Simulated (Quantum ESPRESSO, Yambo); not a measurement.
# Excitons of NaHO (R3m): kernels and approximations, part 2 of 3

Aim: the absorption spectrum of NaHO (R3m) with electron-hole interaction, and what each part of the kernel does.

Quantum ESPRESSO 7.5 and Yambo 5.3.0; PBEsol and many-body steps on it, plane waves. Known limits of the many-body steps: not at the basis limit; coarse k mesh; bindings not settled in the k mesh.

So far. Step 4 (Screening and self-energy, 4×4×4 mesh, 80 bands …): The gap on the mesh goes from 3.20 eV to 5.92 eV, a correction of +2.72 eV. Step 5 (Excitons): The lowest state lies at 4.618 eV, 1.303 eV under the direct gap.

### 6. Levels from G0W0

This step: Bethe-Salpeter equation on PBEsol with G0W0 levels, plane waves, norm-conserving pseudopotentials.

The input, bse4.in:

```
optics
bss
bse
em1s
dipoles
rim_cut
RandQpts= 1000000
RandGvec= 1 RL
Chimod= "HARTREE"
BSKmod= "SEX"
BSEmod= "resonant"
BSSmod= "d"
BSENGexx= 30 Ry
BSENGBlk= 6 Ry
% BSEQptR
 1 | 1 |
%
% BSEBands
 7 | 12 |
%
% BEnRange
 0 | 9 | eV
%
% BDmRange
 0.1 | 0.1 | eV
%
BEnSteps= 181
% BLongDir
 1 | 0 | 0 |
%
% BndsRnXs
 1 | 41 |
%
NGsBlkXs= 6 Ry
% LongDrXs
 1 | 1 | 1 |
%
KfnQPdb= "E < ./gw1/ndb.QP"
WRbsWF
```

Launch:

```
$ OMP_NUM_THREADS=1 mpirun -n 4 yambo -F bse4.in -J bse4,bse3_W -C bse4 > bse4.log
```

Output:

```text
 Yambo, version 5.3.0

 [02] CORE Variables Setup
 =========================

  [... cell, symmetries and grids as in the set-up ...]

  [02.05] Energies & Occupations
  ==============================

  [X] === General ===
  [X] Electronic Temperature                        :  0.000000  0.000000 [eV K]
  [X] Bosonic    Temperature                        :  0.000000  0.000000 [eV K]
  [X] Finite Temperature mode                       : no
  [X] El. density                                   :  0.50063E+24 [cm-3]
  [X] Fermi Level                                   :  1.599385 [eV]

  [X] === Gaps and Widths ===
  [X] Conduction Band Min                           :  3.199071 [eV]
  [X] Valence Band Max                              :  0.000000 [eV]
  [X] Filled Bands                                  :   8
  [X] Empty Bands                                   :    9   80
  [X] Direct Gap                                    :  3.199071 [eV]
  [X] Direct Gap localized at k                     :  1
  [X] Indirect Gap                                  :  3.199071 [eV]
  [X] Indirect Gap between kpts                     :  1  1
  [X] Last valence band width                       :  0.865813 [eV]
  [X] 1st conduction band width                     :  4.942712 [eV]

 [03] Transferred momenta grid and indexing
 ==========================================

 IBZ Q-points                                      :  13
 BZ  Q-points                                      :   64

 K/Q-points units:
 rlu = crystal or reduced units; cc = cartesian coordinates; iku = interal k-units

 Q [ 1]         [rlu]:  0.000000  0.000000  0.000000
 Q [ 2]         [rlu]:  0.16057E-16  0.21796E-17  0.25000
 Q [ 3]         [rlu]:  0.54279E-16  0.82034E-16 -0.50000
[...]

 [11] Game Over & Game summary
[key lines of the parts left out:]
```

Numbers from this step:

```yaml
transitions_in_the_window: 512
direct_gap_of_the_transition_levels: 5.921 eV
lowest_state: 4.647 eV
first_strong_exciton_over_a_fiftieth_of_the_strongest_listed: 4.647 eV
binding_of_the_lowest_state_below_the_direct_gap: 1.274 eV
coulomb_term_of_one_mesh_cell: 1.342 eV
```

The binding is 0.95 times the screened Coulomb term of one mesh cell (1.34 eV), so it is not shown settled.

The lowest state lies at 4.647 eV, 1.274 eV under the direct gap.

The ε₂ has structure finer than the step of the table below, so its rows give means over 0.5 eV, whole bins alone (the curve runs from 0 to 9 eV). Peaks (eV: height): BSE 4.65: 6.77, 6.25: 8.45, 7.35: 1.61; no electron-hole interaction 5.90: 2.68, 7.80: 4.38, 8.75: 2.44.

Field along x; broadening 0.1 eV; transition window only. Limits: finite bands, cutoff and mesh; coarse k mesh; exciton not shown settled in the k mesh. ε₂ against photon energy; means over each step:

| photon energy (eV) | BSE | no electron-hole interaction |
| --- | --- | --- |
| 0.5 | 0.00987 | 0.00468 |
| 1.0 | 0.0120 | 0.00530 |
| 1.5 | 0.0149 | 0.00607 |
| 2.0 | 0.0193 | 0.00706 |
| 2.5 | 0.0265 | 0.00836 |
| 3.0 | 0.0400 | 0.0102 |
| 3.5 | 0.0724 | 0.0128 |
| 4.0 | 0.210 | 0.0172 |
| 4.5 | 2.89 | 0.0258 |
| 5.0 | 0.899 | 0.0496 |
| 5.5 | 0.282 | 0.233 |
| 6.0 | 2.13 | 1.31 |
| 6.5 | 2.84 | 0.142 |
| 7.0 | 0.528 | 0.124 |
| 7.5 | 1.17 | 0.851 |
| 8.0 | 1.02 | 1.66 |
| 8.5 | 0.623 | 0.774 |

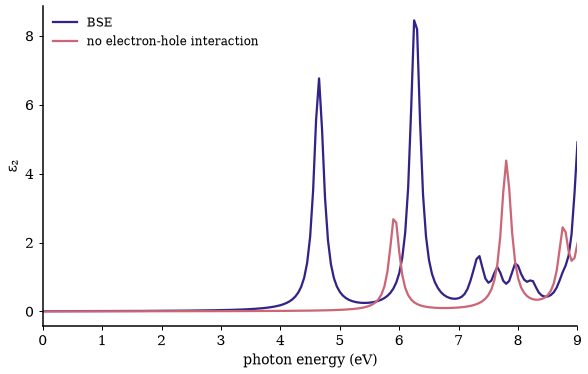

ε₂ against photon energy.

### 7. Triplet (no exchange term)

This step: Bethe-Salpeter equation on PBEsol with a scissors shift, plane waves, norm-conserving pseudopotentials.

bse5.in, as its differences from bse4.in of step 6:

```diff
@@ -12,3 +12,3 @@
 BSSmod= "d"
-BSENGexx= 30 Ry
+BSENGexx= 1 RL
 BSENGBlk= 6 Ry
@@ -37,3 +37,5 @@
 %
-KfnQPdb= "E < ./gw1/ndb.QP"
+% KfnQP_E
+ 2.722 | 1.0 | 1.0 |
+%
 WRbsWF
```

Launch:

```
$ OMP_NUM_THREADS=1 mpirun -n 4 yambo -F bse5.in -J bse5,bse3_W -C bse5 > bse5.log
```

Output:

```text
 Yambo, version 5.3.0

 [02] CORE Variables Setup
 =========================

  [... cell, symmetries and grids as in the set-up ...]

  [02.05] Energies & Occupations
  ==============================

  [X] === General ===
  [X] Electronic Temperature                        :  0.000000  0.000000 [eV K]
  [X] Bosonic    Temperature                        :  0.000000  0.000000 [eV K]
  [X] Finite Temperature mode                       : no
  [X] El. density                                   :  0.50063E+24 [cm-3]
  [X] Fermi Level                                   :  1.599385 [eV]

  [X] === Gaps and Widths ===
  [X] Conduction Band Min                           :  3.199071 [eV]
  [X] Valence Band Max                              :  0.000000 [eV]
  [X] Filled Bands                                  :   8
  [X] Empty Bands                                   :    9   80
  [X] Direct Gap                                    :  3.199071 [eV]
  [X] Direct Gap localized at k                     :  1
  [X] Indirect Gap                                  :  3.199071 [eV]
  [X] Indirect Gap between kpts                     :  1  1
  [X] Last valence band width                       :  0.865813 [eV]
  [X] 1st conduction band width                     :  4.942712 [eV]

 [03] Transferred momenta grid and indexing
 ==========================================

 IBZ Q-points                                      :  13
 BZ  Q-points                                      :   64

 K/Q-points units:
 rlu = crystal or reduced units; cc = cartesian coordinates; iku = interal k-units

 Q [ 1]         [rlu]:  0.000000  0.000000  0.000000
 Q [ 2]         [rlu]:  0.16057E-16  0.21796E-17  0.25000
 Q [ 3]         [rlu]:  0.54279E-16  0.82034E-16 -0.50000
[...]

 [11] Game Over & Game summary
[key lines of the parts left out:]
```

The lowest triplet lies at 4.496 eV; without spin-orbit coupling triplets are dark, so no spectrum is read.

### 8. Beyond Tamm-Dancoff

bse6.in, as its differences from bse5.in of step 7:

```diff
@@ -10,5 +10,5 @@
 BSKmod= "SEX"
-BSEmod= "resonant"
+BSEmod= "coupling"
 BSSmod= "d"
-BSENGexx= 1 RL
+BSENGexx= 30 Ry
 BSENGBlk= 6 Ry
```

Launch:

```
$ OMP_NUM_THREADS=1 mpirun -n 4 yambo -F bse6.in -J bse6,bse3_W -C bse6 > bse6.log
```

Output:

```text
 Yambo, version 5.3.0

 [02] CORE Variables Setup
 =========================

  [... cell, symmetries and grids as in the set-up ...]

  [02.05] Energies & Occupations
  ==============================

  [X] === General ===
  [X] Electronic Temperature                        :  0.000000  0.000000 [eV K]
  [X] Bosonic    Temperature                        :  0.000000  0.000000 [eV K]
  [X] Finite Temperature mode                       : no
  [X] El. density                                   :  0.50063E+24 [cm-3]
[...]
=========================================

  [WARNING] [r,Vnl^pseudo] included in position and velocity dipoles.

  [WARNING] In case H contains other non local terms, these are neglected

 [07] Static Dielectric Matrix
 =============================

    [08.01.05.02] Main kernel loop
    ==============================

    [08.01.05.03] Wave-Function Phases
    ==================================

    [BSE] WF phases found       :  74.14530 [o/o]

   [08.01.06] BSE solver(s) @q1
   ============================

   [08.01.07] Diago Solver @q1
   ===========================

   [WARNING] Parallel non-herm diag not yet implemented. Switching to LK

 [11] Game Over & Game summary
```

Numbers from this step:

| Property | Result |
| --- | --- |
| transitions in the window | 512 |
| direct gap of the transition levels | 5.921 eV |
| lowest state | 4.613 eV |
| first strong exciton (over a fiftieth of the strongest listed) | 4.613 eV |
| binding of the lowest state below the direct gap | 1.308 eV |
| Coulomb term of one mesh cell | 1.342 eV |

The binding is 0.97 times the screened Coulomb term of one mesh cell (1.34 eV), so it is not shown settled.

The lowest state lies at 4.613 eV, 1.308 eV under the direct gap.

The ε₂ has structure finer than the step of the table below, so its rows give means over 0.5 eV, whole bins alone (the curve runs from 0 to 9 eV). Peaks (eV: height): BSE 4.60: 7.36, 6.00: 7.68, 7.30: 1.57, 8.50: 4.88; no electron-hole interaction 5.90: 2.68, 7.55: 4.16, 8.45: 2.63, 8.65: 2.64.

Field along x; broadening 0.1 eV; transition window only. Limits: finite bands, cutoff and mesh; coarse k mesh; exciton not shown settled in the k mesh. Table of ε₂ by photon energy; means over each step:

| photon energy (eV) | BSE | no electron-hole interaction |
| --- | --- | --- |
| 0.5 | 0.00298 | 0.00101 |
| 1.0 | 0.00628 | 0.00208 |
| 1.5 | 0.0104 | 0.00325 |
| 2.0 | 0.0160 | 0.00461 |
| 2.5 | 0.0247 | 0.00629 |
| 3.0 | 0.0409 | 0.00847 |
| 3.5 | 0.0802 | 0.0116 |
| 4.0 | 0.256 | 0.0165 |
| 4.5 | 3.37 | 0.0257 |
| 5.0 | 0.819 | 0.0505 |
| 5.5 | 0.537 | 0.236 |
| 6.0 | 3.75 | 1.31 |
| 6.5 | 0.521 | 0.160 |
| 7.0 | 0.949 | 0.216 |
| 7.5 | 1.09 | 2.08 |
| 8.0 | 0.840 | 0.589 |
| 8.5 | 2.65 | 2.08 |

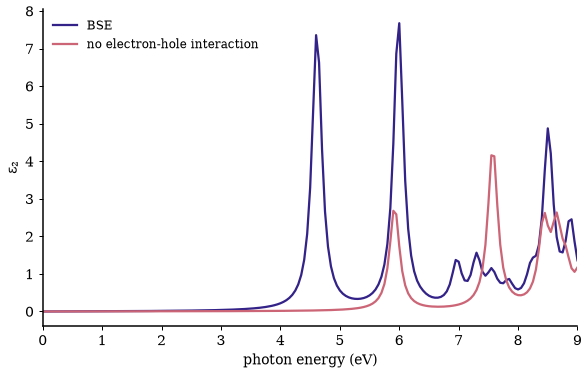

ε₂ against photon energy.

### 9. Finite momentum (q 2)

bse7.in, as its differences from bse6.in of step 8:

```diff
@@ -10,3 +10,3 @@
 BSKmod= "SEX"
-BSEmod= "coupling"
+BSEmod= "resonant"
 BSSmod= "d"
@@ -15,3 +15,3 @@
 % BSEQptR
- 1 | 1 |
+ 2 | 2 |
 %
```

Launch:

```
$ OMP_NUM_THREADS=1 mpirun -n 4 yambo -F bse7.in -J bse7,bse3_W -C bse7 > bse7.log
```

Output:

```text
 Yambo, version 5.3.0

 [02] CORE Variables Setup
 =========================

  [... cell, symmetries and grids as in the set-up ...]

  [02.05] Energies & Occupations
  ==============================

  [X] === General ===
  [X] Electronic Temperature                        :  0.000000  0.000000 [eV K]
  [X] Bosonic    Temperature                        :  0.000000  0.000000 [eV K]
  [X] Finite Temperature mode                       : no
  [X] El. density                                   :  0.50063E+24 [cm-3]
[...]

 [11] Game Over & Game summary
[key lines of the parts left out:]
```

This step gave:

```yaml
transitions_in_the_window: 512
lowest_state: 4.662 eV
first_strong_exciton_over_a_fiftieth_of_the_strongest_listed: 5.374 eV
```

The lowest state lies at 4.662 eV.

The ε₂ has structure finer than the step of the table below, so its rows give means over 0.5 eV, whole bins alone (the curve runs from 0 to 9 eV). Peaks (eV: height): BSE 5.35: 4.57, 6.20: 2.47, 7.55: 1.58, 7.90: 1.46, 8.45: 2.71, 8.90: 2.23; no electron-hole interaction 6.80: 0.743, 7.55: 0.784, 7.90: 1.70, 8.30: 1.32, 8.70: 1.27.

Longitudinal response along q; broadening 0.1 eV; transition window only; momentum transfer q number 2. Limits: finite bands, cutoff and mesh; coarse k mesh; exciton not shown settled in the k mesh. The ε₂ by photon energy; means over each step:

| photon energy (eV) | BSE | no electron-hole interaction |
| --- | --- | --- |
| 0.5 | 0.00616 | 0.00322 |
| 1.0 | 0.00724 | 0.00358 |
| 1.5 | 0.00867 | 0.00402 |
| 2.0 | 0.0106 | 0.00455 |
| 2.5 | 0.0135 | 0.00521 |
| 3.0 | 0.0179 | 0.00604 |
| 3.5 | 0.0257 | 0.00712 |
| 4.0 | 0.0417 | 0.00858 |
| 4.5 | 0.0895 | 0.0107 |
| 5.0 | 0.540 | 0.0139 |
| 5.5 | 2.18 | 0.0196 |
| 6.0 | 1.00 | 0.0335 |
| 6.5 | 1.18 | 0.177 |
| 7.0 | 0.649 | 0.321 |
| 7.5 | 1.07 | 0.511 |
| 8.0 | 1.08 | 1.15 |
| 8.5 | 1.84 | 1.13 |

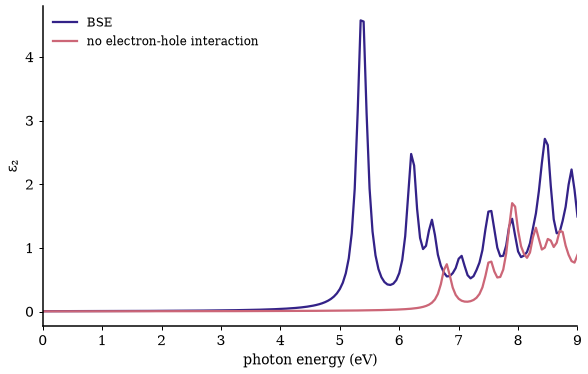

ε₂ against photon energy.

### 10. Finite momentum (q 3)

bse8.in, as its differences from bse7.in of step 9:

```diff
@@ -15,3 +15,3 @@
 % BSEQptR
- 2 | 2 |
+ 3 | 3 |
 %
```

Launch:

```
$ OMP_NUM_THREADS=1 mpirun -n 4 yambo -F bse8.in -J bse8,bse3_W -C bse8 > bse8.log
```

Output:

```text
 Yambo, version 5.3.0

 [02] CORE Variables Setup
 =========================

  [... cell, symmetries and grids as in the set-up ...]

  [02.05] Energies & Occupations
  ==============================

  [X] === General ===
  [X] Electronic Temperature                        :  0.000000  0.000000 [eV K]
  [X] Bosonic    Temperature                        :  0.000000  0.000000 [eV K]
  [X] Finite Temperature mode                       : no
  [X] El. density                                   :  0.50063E+24 [cm-3]
[...]

 [11] Game Over & Game summary
[key lines of the parts left out:]
```

This step gave:

- transitions in the window: 512
- lowest state: 4.703 eV
- first strong exciton (over a fiftieth of the strongest listed): 5.835 eV

The lowest state lies at 4.703 eV.

The ε₂ has structure finer than the step of the table below, so its rows give means over 0.5 eV, whole bins alone (the curve runs from 0 to 9 eV). Peaks (eV: height): BSE 5.85: 1.19, 6.70: 0.990, 7.25: 0.993, 8.15: 1.48, 8.70: 0.742; no electron-hole interaction 8.60: 0.858.

Longitudinal response along q; broadening 0.1 eV; transition window only; momentum transfer q number 3. Limits: finite bands, cutoff and mesh; coarse k mesh; exciton not shown settled in the k mesh. The ε₂ by photon energy; means over each step:

| photon energy (eV) | BSE | no electron-hole interaction |
| --- | --- | --- |
| 0.5 | 0.00264 | 0.00165 |
| 1.0 | 0.00300 | 0.00182 |
| 1.5 | 0.00347 | 0.00201 |
| 2.0 | 0.00406 | 0.00224 |
| 2.5 | 0.00486 | 0.00251 |
| 3.0 | 0.00597 | 0.00284 |
| 3.5 | 0.00762 | 0.00325 |
| 4.0 | 0.0103 | 0.00377 |
| 4.5 | 0.0156 | 0.00444 |
| 5.0 | 0.0306 | 0.00535 |
| 5.5 | 0.187 | 0.00665 |
| 6.0 | 0.523 | 0.00871 |
| 6.5 | 0.416 | 0.0129 |
| 7.0 | 0.448 | 0.0466 |
| 7.5 | 0.562 | 0.0581 |
| 8.0 | 0.960 | 0.143 |
| 8.5 | 0.674 | 0.588 |

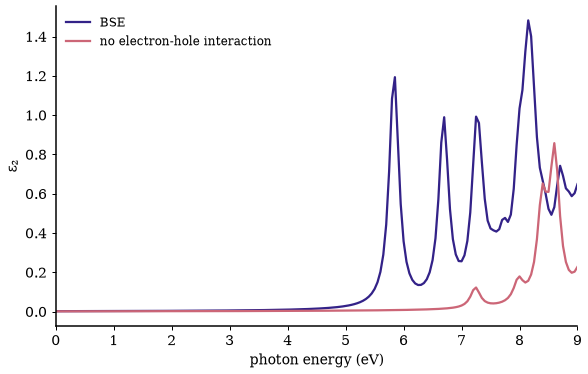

ε₂, plotted against photon energy.

[end of part 2 of 3]

[Paths, hosts, dates, memory and timing lines, banners, echoed tables and standing remarks are left out of the program output.]

[Logs are printed without paths, hosts, clocks, repeated set-up lines and the standing remarks that a program may print on its own settings, such as how far it seeks lower states.]

[Runs of the session that timed out or met a known fault of the program may be left out.]

[Hosts, paths, dates, database ids (printed as entryN), source tags and the programs' standing remarks are cut or masked in the printed files.]
